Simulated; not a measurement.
# C₂H₆BCl₃S: one molecule under many settings

How do the results and run time of C₂H₆BCl₃S respond when the settings are drawn wide?

Method: the settings change from run to run; program: unnamed code, Gaussian basis.

## (1) The geometry

The structure was relaxed beforehand with PBE0-D4 in a triple-zeta def2 set.

SMILES `C[S+](C)[B-](Cl)(Cl)Cl`, 13 atoms, charge 0, spin multiplicity 1.

Atoms are counted from 1 here; the program's logs count them from 0.

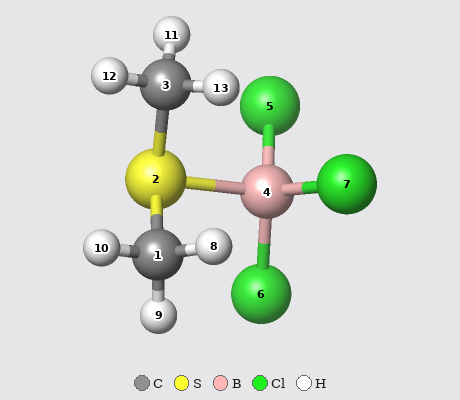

The geometry (carbon grey, sulfur yellow, boron pink, chlorine green, hydrogen white); atoms are numbered from 1 in the order of the file.

## (2) r2SCANh/def2-TZVPD

This run has multiplicity 3.

in.yaml

```yaml
crystal:
  periodic: [false, false, false]
  atoms:
    - {symbol: C, position_ang: [-0.939763, -0.453508, 1.282565]}
    - {symbol: S, position_ang: [0.524637, 0.309744, 0.597061]}
    - {symbol: C, position_ang: [1.235859, -1.056500, -0.310946]}
    - {symbol: B, position_ang: [-0.201606, 1.491620, -0.841753]}
    - {symbol: Cl, position_ang: [1.298940, 2.099214, -1.672718]}
    - {symbol: Cl, position_ang: [-1.107560, 2.765762, 0.089440]}
    - {symbol: Cl, position_ang: [-1.273084, 0.493345, -1.927413]}
    - {symbol: H, position_ang: [-1.534355, -0.890335, 0.480701]}
    - {symbol: H, position_ang: [-1.502458, 0.337998, 1.775364]}
    - {symbol: H, position_ang: [-0.635899, -1.205036, 2.010231]}
    - {symbol: H, position_ang: [2.089845, -0.657598, -0.856426]}
    - {symbol: H, position_ang: [1.566004, -1.814963, 0.397833]}
    - {symbol: H, position_ang: [0.500040, -1.454542, -1.009137]}
basis:
  gaussian: {orbitals: def2-TZVPD}
magnetization: {spin_polarized: true, initial_magnetization: 2}
hamiltonian: {xc: {name: r2SCANh}}
output: {forces: true}
```

On the command line:

```bash
$ dft run in.yaml --threads 4 --pin off --events-out ev --progress --plain --max-ram 11315MiB
```

What it wrote, cut to the lines that bear on the results:

```text
Functional definition: r2SCANh
  name "r2SCANh"
  cite "Bursch, Neugebauer, Ehlert & Grimme, J. Chem. Phys. 156, 134105 (2022) doi:10.1063/5.0086040"
  cite "Furness, Kaplan, Ning, Perdew & Sun, J. Phys. Chem. Lett. 11, 8208 (2020) doi:10.1021/acs.jpclett.0c02405"
  cite "Furness, Kaplan, Ning, Perdew & Sun, J. Phys. Chem. Lett. 11, 9248 (2020) doi:10.1021/acs.jpclett.0c03077"
  parent r2scan
[...]
1952 factors; their error is unknown
[...]
mean field -51246.61717017 eV, -1883.2784447992 hartree, gradient 2.7e-6 eV, S^2 2.008959; 20 other end points of the search recorded, 0 dependent functions left out
[...]
reference -51246.61721512 eV, -1883.2784464508 hartree; 46, 44 occupied and 303, 305 virtual orbitals, 1952 factors
Total energy: -51246.61721512 eV, -1883.2784464508 hartree
Atom 0 at    -0.939763    -0.453508     1.282565 Å, force     0.009101     0.482146     0.433753 eV/Å
Atom 1 at     0.524637     0.309744     0.597061 Å, force    -0.031819    -0.180582     4.014605 eV/Å
Atom 2 at     1.235859    -1.056500    -0.310946 Å, force     0.603984    -0.904203    -1.810049 eV/Å
Atom 3 at    -0.201606     1.491620    -0.841753 Å, force    -0.511762     1.632414    -2.223545 eV/Å
Atom 4 at     1.298940     2.099214    -1.672718 Å, force     0.004268    -0.037923     0.090032 eV/Å
Atom 5 at    -1.107560     2.765762     0.089440 Å, force     0.140988    -0.403966    -0.046332 eV/Å
Atom 6 at    -1.273084     0.493345    -1.927413 Å, force    -0.237669    -0.174754    -0.154462 eV/Å
Atom 7 at    -1.534355    -0.890335     0.480701 Å, force     0.140757    -0.020616     0.061180 eV/Å
Atom 8 at    -1.502458     0.337998     1.775364 Å, force    -0.108578    -0.119478    -0.075808 eV/Å
Atom 9 at    -0.635899    -1.205036     2.010231 Å, force     0.025008    -0.071690    -0.176838 eV/Å
Atom 10 at     2.089845    -0.657598    -0.856426 Å, force     0.014031    -0.081731    -0.077450 eV/Å
Atom 11 at     1.566004    -1.814963     0.397833 Å, force    -0.181706     0.139072     0.166582 eV/Å
Atom 12 at     0.500040    -1.454542    -1.009137 Å, force     0.133397    -0.258691    -0.201667 eV/Å
Dipole moment:    -0.063587    -0.723146     0.504658 e Å
```

It took 6.8 min on 4 threads of Intel Xeon Platinum 8259CL at 2.50GHz, shared host; peak memory 3.5 GiB.

Largest force 4.019 eV/Å, dipole 4.25 D, ⟨S²⟩ 2.009.

## (3) B2PLYP/def2-mTZVPP

Set apart from the defaults: atoms shaken by 0.15 Å, high accuracy.

in.yaml

```yaml
crystal:
  periodic: [false, false, false]
  atoms:
    - {symbol: C, position_ang: [-1.089320, -0.319907, 1.387605]}
    - {symbol: S, position_ang: [0.448752, 0.323676, 0.600469]}
    - {symbol: C, position_ang: [1.438219, -1.027549, -0.336424]}
    - {symbol: B, position_ang: [-0.352276, 1.564471, -0.931709]}
    - {symbol: Cl, position_ang: [1.255514, 2.097675, -1.557875]}
    - {symbol: Cl, position_ang: [-1.029840, 2.413824, -0.008818]}
    - {symbol: Cl, position_ang: [-1.346099, 0.508789, -1.804489]}
    - {symbol: H, position_ang: [-1.762384, -0.860091, 0.371438]}
    - {symbol: H, position_ang: [-1.554815, 0.259882, 1.892975]}
    - {symbol: H, position_ang: [-0.571560, -1.527804, 2.010872]}
    - {symbol: H, position_ang: [2.003884, -0.578569, -0.927141]}
    - {symbol: H, position_ang: [1.478147, -1.648163, 0.409683]}
    - {symbol: H, position_ang: [0.245152, -1.540621, -0.998176]}
basis:
  gaussian: {orbitals: def2-mTZVPP}
hamiltonian: {xc: {name: B2PLYP}}
accuracy: high
```

Same command.

What it wrote, cut to the lines that bear on the results:

```text
Functional definition: B2PLYP
  name "B2PLYP"
  cite "Grimme, J. Chem. Phys. 124, 034108 (2006) doi:10.1063/1.2148954"
  cite "Becke, Phys. Rev. A 38, 3098 (1988) doi:10.1103/PhysRevA.38.3098"
  cite "Lee, Yang & Parr, Phys. Rev. B 37, 785 (1988) doi:10.1103/PhysRevB.37.785"
[...]
4084 factors; integrals over basis functions are off by at most 2.0e-8 eV
[...]
mean field -51219.74212999 eV, -1882.2908052888 hartree, gradient 8.0e-8 eV, S^2 0.000000; 0 other end points of the search recorded, 0 dependent functions left out
23 core orbitals not correlated: weight in the atoms' cores, before any rotation towards them, 1.000 or more for the frozen orbitals, at most 0.000 for the correlated occupied ones
reference -51219.74215964 eV, -1882.2908063786 hartree; 22, 22 occupied and 150, 150 virtual orbitals, 4084 factors
second order -35.57068677 eV of doubles, -0.00000000 eV of singles
Total energy: -51229.34624507 eV, -1882.6437500082 hartree
```

It took 17 s on 4 threads of Intel Xeon Platinum 8259CL at 2.50GHz, shared host; peak memory 1.4 GiB.

## (4) r2SCAN0/ANO-RCC-VTZP

Options: multiplicity 3.

in.yaml

```yaml
crystal:
  periodic: [false, false, false]
  atoms:
    - {symbol: C, position_ang: [-0.939763, -0.453508, 1.282565]}
    - {symbol: S, position_ang: [0.524637, 0.309744, 0.597061]}
    - {symbol: C, position_ang: [1.235859, -1.056500, -0.310946]}
    - {symbol: B, position_ang: [-0.201606, 1.491620, -0.841753]}
    - {symbol: Cl, position_ang: [1.298940, 2.099214, -1.672718]}
    - {symbol: Cl, position_ang: [-1.107560, 2.765762, 0.089440]}
    - {symbol: Cl, position_ang: [-1.273084, 0.493345, -1.927413]}
    - {symbol: H, position_ang: [-1.534355, -0.890335, 0.480701]}
    - {symbol: H, position_ang: [-1.502458, 0.337998, 1.775364]}
    - {symbol: H, position_ang: [-0.635899, -1.205036, 2.010231]}
    - {symbol: H, position_ang: [2.089845, -0.657598, -0.856426]}
    - {symbol: H, position_ang: [1.566004, -1.814963, 0.397833]}
    - {symbol: H, position_ang: [0.500040, -1.454542, -1.009137]}
basis:
  gaussian: {orbitals: ANO-RCC-VTZP}
magnetization: {spin_polarized: true, initial_magnetization: 2}
hamiltonian: {xc: {name: r2SCAN0}}
output: {forces: true}
```

The command is unchanged.

What it wrote, cut to the lines that bear on the results:

```text
Functional definition: r2SCAN0
  name "r2SCAN0"
  cite "Bursch, Neugebauer, Ehlert & Grimme, J. Chem. Phys. 156, 134105 (2022) doi:10.1063/5.0086040"
  cite "Furness, Kaplan, Ning, Perdew & Sun, J. Phys. Chem. Lett. 11, 8208 (2020) doi:10.1021/acs.jpclett.0c02405"
  cite "Furness, Kaplan, Ning, Perdew & Sun, J. Phys. Chem. Lett. 11, 9248 (2020) doi:10.1021/acs.jpclett.0c03077"
  parent r2scan
[...]
2528 factors; their error is unknown
[...]
mean field -51393.33695973 eV, -1888.6702976151 hartree, gradient 2.2e-7 eV, S^2 2.009545; 6 other end points of the search recorded, 0 dependent functions left out
[...]
reference -51393.33699473 eV, -1888.6702989014 hartree; 46, 44 occupied and 264, 266 virtual orbitals, 2528 factors
Total energy: -51393.33699473 eV, -1888.6702989014 hartree
Relativity: scalar
[...]
Atom 3 at    -0.201606     1.491620    -0.841753 Å, force     0.143711     1.848267    -0.503382 eV/Å
Atom 4 at     1.298940     2.099214    -1.672718 Å, force    -0.274283    -0.005787    -0.149785 eV/Å
Atom 5 at    -1.107560     2.765762     0.089440 Å, force    -0.072238    -0.061941    -0.297733 eV/Å
Atom 6 at    -1.273084     0.493345    -1.927413 Å, force     0.381610    -0.041351     0.536847 eV/Å
Atom 7 at    -1.534355    -0.890335     0.480701 Å, force    -0.093683    -0.284258     0.115819 eV/Å
Atom 8 at    -1.502458     0.337998     1.775364 Å, force     0.284424    -0.095819    -0.213873 eV/Å
Atom 9 at    -0.635899    -1.205036     2.010231 Å, force    -0.178129    -0.183557    -0.043167 eV/Å
Atom 10 at     2.089845    -0.657598    -0.856426 Å, force    -0.295143     0.064818     0.211056 eV/Å
Atom 11 at     1.566004    -1.814963     0.397833 Å, force    -0.059593    -0.216180    -0.129839 eV/Å
Atom 12 at     0.500040    -1.454542    -1.009137 Å, force     0.030061    -0.319007     0.025212 eV/Å
Dipole moment:     0.123144    -0.759776     0.455779 e Å
```

It took 5.9 min on 4 threads of Intel Xeon Platinum 8259CL at 2.50GHz, shared host; peak memory 3.4 GiB.

Largest force 3.001 eV/Å, dipole 4.30 D, ⟨S²⟩ 2.010.

## (5) PBEsol/cc-pVDZ

This run has unrestricted orbitals, coordinates scaled by 1.05, finite nuclei, D3(BJ) dispersion, the search for lower states set to off.

in.yaml

```yaml
crystal:
  periodic: [false, false, false]
  atoms:
    - {symbol: C, position_ang: [-0.986751, -0.476183, 1.346693]}
    - {symbol: S, position_ang: [0.550869, 0.325231, 0.626914]}
    - {symbol: C, position_ang: [1.297652, -1.109325, -0.326493]}
    - {symbol: B, position_ang: [-0.211686, 1.566201, -0.883841]}
    - {symbol: Cl, position_ang: [1.363886, 2.204175, -1.756354]}
    - {symbol: Cl, position_ang: [-1.162938, 2.904050, 0.093912]}
    - {symbol: Cl, position_ang: [-1.336738, 0.518012, -2.023784]}
    - {symbol: H, position_ang: [-1.611073, -0.934852, 0.504736]}
    - {symbol: H, position_ang: [-1.577581, 0.354898, 1.864132]}
    - {symbol: H, position_ang: [-0.667694, -1.265288, 2.110743]}
    - {symbol: H, position_ang: [2.194338, -0.690478, -0.899247]}
    - {symbol: H, position_ang: [1.644304, -1.905711, 0.417725]}
    - {symbol: H, position_ang: [0.525042, -1.527269, -1.059594]}
basis:
  gaussian: {orbitals: cc-pVDZ, nuclear_model: gaussian}
magnetization: {spin_polarized: true, initial_magnetization: 0}
hamiltonian: {xc: {name: PBEsol}, dispersion: d3bj}
scf: {lower_state_search: off}
```

The command is unchanged.

What it wrote, cut to the lines that bear on the results:

```text
Functional definition: PBEsol
  name "PBEsol"
  cite "Perdew et al., Phys. Rev. Lett. 100, 136406 (2008) doi:10.1103/PhysRevLett.100.136406"
  cite "Perdew, Burke & Ernzerhof, Phys. Rev. Lett. 77, 3865 (1996) doi:10.1103/PhysRevLett.77.3865"
  parent pbesol
[...]
1905 factors; their error is unknown
[...]
mean field -51145.09376337 eV, -1879.5475284141 hartree, gradient 9.9e-6 eV, S^2 0.000000; 0 other end points of the search recorded, 0 dependent functions left out
reference -51145.09380304 eV, -1879.5475298719 hartree; 45, 45 occupied and 99, 99 virtual orbitals, 1905 factors
Total energy: -51145.30643224 eV, -1879.5553438508 hartree
Checks for a lower state left out: stability, starts, cluster_reference, orbital_swaps, neighbouring_geometries, increment
```

Run time: 1.9 s. Hardware: 4 threads of Intel Xeon Platinum 8259CL at 2.50GHz, shared host; peak memory 0.27 GiB.

⟨S²⟩ 0.000.

## (6) r2SCAN50/cc-pVTZ

Set apart from the defaults: atoms shaken by 0.03 Å, D3(BJ) dispersion.

in.yaml

```yaml
crystal:
  periodic: [false, false, false]
  atoms:
    - {symbol: C, position_ang: [-0.952819, -0.446402, 1.291142]}
    - {symbol: S, position_ang: [0.561019, 0.348845, 0.650340]}
    - {symbol: C, position_ang: [1.235614, -1.093832, -0.284737]}
    - {symbol: B, position_ang: [-0.162985, 1.461979, -0.845010]}
    - {symbol: Cl, position_ang: [1.309993, 2.139433, -1.651472]}
    - {symbol: Cl, position_ang: [-1.086879, 2.735113, 0.141047]}
    - {symbol: Cl, position_ang: [-1.254717, 0.524063, -1.890164]}
    - {symbol: H, position_ang: [-1.479761, -0.940288, 0.468492]}
    - {symbol: H, position_ang: [-1.491751, 0.306829, 1.732134]}
    - {symbol: H, position_ang: [-0.730754, -1.240666, 2.037648]}
    - {symbol: H, position_ang: [2.103900, -0.694871, -0.818162]}
    - {symbol: H, position_ang: [1.517769, -1.750253, 0.445376]}
    - {symbol: H, position_ang: [0.501255, -1.405655, -0.981594]}
basis:
  gaussian: {orbitals: cc-pVTZ}
hamiltonian: {xc: {name: r2SCAN50}, dispersion: d3bj}
output: {forces: true}
```

Same command.

What it wrote, cut to the lines that bear on the results:

```text
Warning: the engine holds no damping parameters fitted to this dispersion correction and functional, so the run takes those fitted to r2scan50 beside the three-body term, which d3bj leaves out (hamiltonian.dispersion, under Limitations)
Functional definition: r2SCAN50
  name "r2SCAN50"
  cite "Bursch, Neugebauer, Ehlert & Grimme, J. Chem. Phys. 156, 134105 (2022) doi:10.1063/5.0086040"
  cite "Furness, Kaplan, Ning, Perdew & Sun, J. Phys. Chem. Lett. 11, 8208 (2020) doi:10.1021/acs.jpclett.0c02405"
  cite "Furness, Kaplan, Ning, Perdew & Sun, J. Phys. Chem. Lett. 11, 9248 (2020) doi:10.1021/acs.jpclett.0c03077"
  parent r2scan
[...]
2327 factors; their error is unknown
[...]
mean field -51252.47414848 eV, -1883.4936847819 hartree, gradient 3.9e-5 eV, S^2 0.000000; 0 other end points of the search recorded, 0 dependent functions left out
[...]
reference -51252.47415547 eV, -1883.4936850389 hartree; 45, 45 occupied and 265, 265 virtual orbitals, 2327 factors
[...]
Atom 2 at     1.235614    -1.093832    -0.284737 Å, force     0.241825     3.339437    -0.690256 eV/Å
Atom 3 at    -0.162985     1.461979    -0.845010 Å, force    -0.037828     0.904218     0.910709 eV/Å
Atom 4 at     1.309993     2.139433    -1.651472 Å, force    -0.043830    -0.172884    -0.019767 eV/Å
Atom 5 at    -1.086879     2.735113     0.141047 Å, force     0.154308    -0.144474    -0.247386 eV/Å
Atom 6 at    -1.254717     0.524063    -1.890164 Å, force    -0.123083    -0.382056    -0.333530 eV/Å
Atom 7 at    -1.479761    -0.940288     0.468492 Å, force     0.165334     0.599906     0.249902 eV/Å
Atom 8 at    -1.491751     0.306829     1.732134 Å, force    -1.364728     1.542330     0.823733 eV/Å
Atom 9 at    -0.730754    -1.240666     2.037648 Å, force     0.235574     0.937874    -0.597960 eV/Å
Atom 10 at     2.103900    -0.694871    -0.818162 Å, force    -0.342389    -0.283204     0.249616 eV/Å
Atom 11 at     1.517769    -1.750253     0.445376 Å, force     0.588754    -1.919676     1.362170 eV/Å
Atom 12 at     0.501255    -1.405655    -0.981594 Å, force    -0.531913    -0.451806    -0.271913 eV/Å
Dipole moment:     0.229181    -1.158411     0.658382 e Å
```

It took 15 s on 4 threads of Intel Xeon Platinum 8259CL at 2.50GHz, shared host; peak memory 1.6 GiB.

Largest force 3.419 eV/Å, dipole 6.49 D.

(Continued in part 2 of 2.)
